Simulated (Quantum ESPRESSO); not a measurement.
# How the atoms sit in CaPd₂As₂

CaPd₂As₂, tetragonal, space group I4/mmm (No. 139); a = 4.242 Å and c = 10.047 Å. This is the relaxed structure, by LDA in Quantum ESPRESSO.

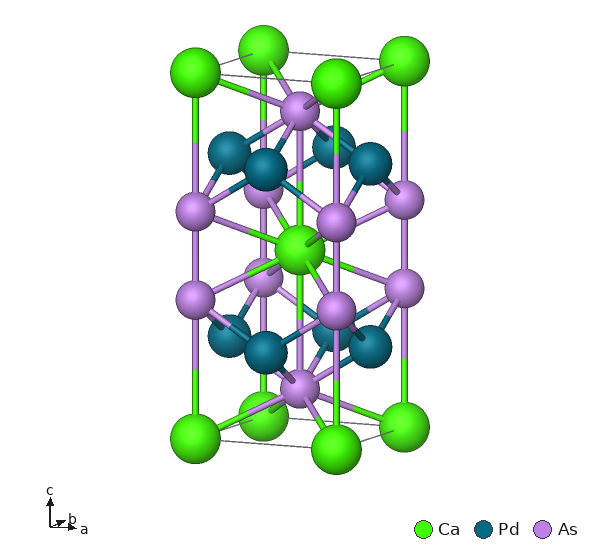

The picture shows more atoms than one cell owns: a corner is shared by eight cells, an edge by four and a face by two. That gives:

| element | place | drawn | share of each | atoms |
| --- | --- | --- | --- | --- |
| Ca | at a corner | 8 | 1/8 | 1 |
| Ca | inside | 1 | 1 | 1 |
| Pd | on a face | 8 | 1/2 | 4 |
| As | on an edge | 8 | 1/4 | 2 |
| As | inside | 2 | 1 | 2 |

So the cell holds 2 Ca, 4 Pd and 4 As, which is two formula units of CaPd₂As₂.

Its volume is 180.83 Å³ and the atoms in it weigh 805.52 u, so the density is 805.52 × 1.6605 / 180.83 = 7.40 g/cm³.

Measured cost: 9 min on 4 MPI ranks of Intel Xeon Platinum 8259CL at 2.50GHz (Skylake/Cascade Lake), shared host (Quantum ESPRESSO's pw.x, cell relaxation, LDA, CaAs2Pd2, 5 atoms, k-mesh 8×8×8, cutoff 612.3 eV).

[This study's Quantum ESPRESSO runs used version 7.5.]
